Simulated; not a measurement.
# Relaxation around H on the O site in In₂O₃

H on the O site in In₂O₃, a crystal with space group R3̄c: charge state +1, in a supercell of 80 atoms. The atoms were relaxed with r²SCAN.

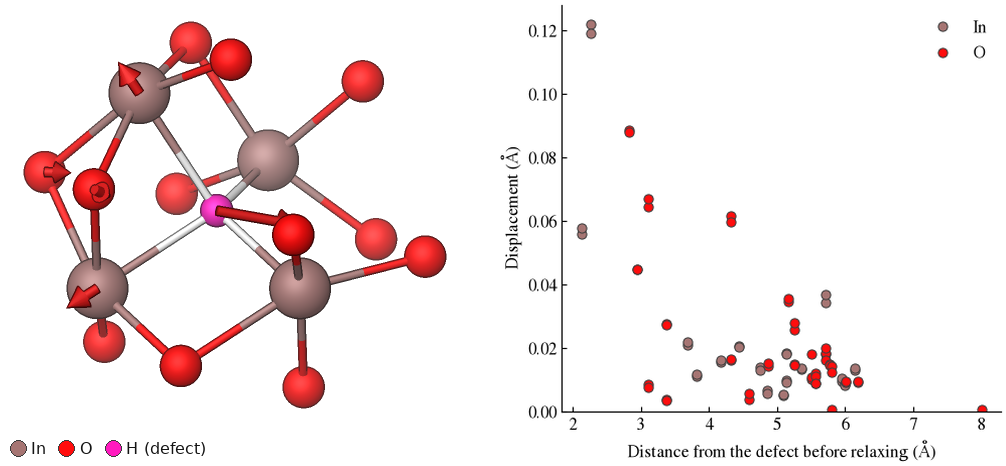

Left: the surroundings of the defect before relaxing, with arrows 5 times as long as the displacements. Right: how far each other atom moves.

The nearest neighbours of the H atom are four In. Some of them move toward it and others away: In from 2.13–2.26 Å to 2.05–2.59 Å. H itself leaves the site's centre by 0.28 Å. The largest displacement of another atom is 0.12 Å; beyond 5.5 Å, half the shortest distance between a defect and its periodic image, no atom moves by more than 0.04 Å.

Run time: 3.3 min on 4 threads of Arm Neoverse V2, shared host (relaxation of atoms, r2SCAN, In32HO47, 80 atoms, charge +1, k-mesh 1×1×1, cutoff 500 eV).
